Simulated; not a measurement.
# NbP: projected density of states

NbP (space group I4₁md, No. 109), a = 3.350 Å and c = 11.480 Å. Calculated with the PBE functional and spin–orbit coupling (a plane-wave cutoff of 420 eV and 10 × 10 × 10 k-points); the density of states was taken on 18 × 18 × 18 k-points. The curves are smoothed (Gaussian, σ = 0.14 eV). Zero is the Fermi level.

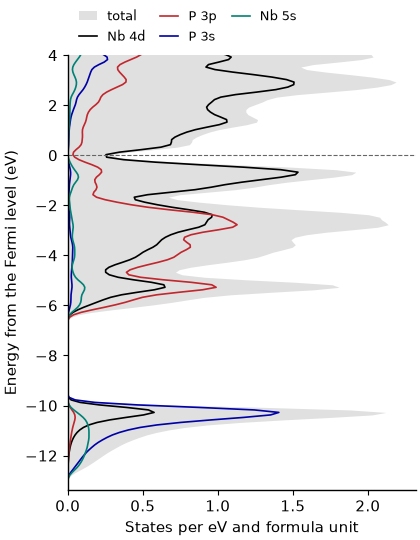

At the Fermi level lie 0.31 states per eV and formula unit, mostly Nb 4d (84 %) with P 3p (11 %). That is read off the smoothed curve; the run's unsmoothed value, 0.19, hangs more on the mesh. The Fermi level lies at a dip of the curve, which within 1.5 eV rises to 1.9 below and 1.3 above. From the Fermi level filled states run without a break down to −6.4 eV; the lowest 1 eV of this range is a mix of P 3p (55 %), Nb 4d (29 %) and Nb 5s (11 %). Between −6.4 and −0.1 eV lie 4.0 filled Nb 4d states per atom, on average at −2.5 eV. The tallest filled peak in the plot stands near −2.8 eV and is a mix of P 3p (53 %) and Nb 4d (43 %).

The run (SCF, bands and DOS, PBE, spin-orbit, NbP, 4 atoms, k-mesh 10×10×10, cutoff 420 eV, dense mesh 18×18×18) took 2.3 min on 4 threads of Arm Neoverse V2, shared host.
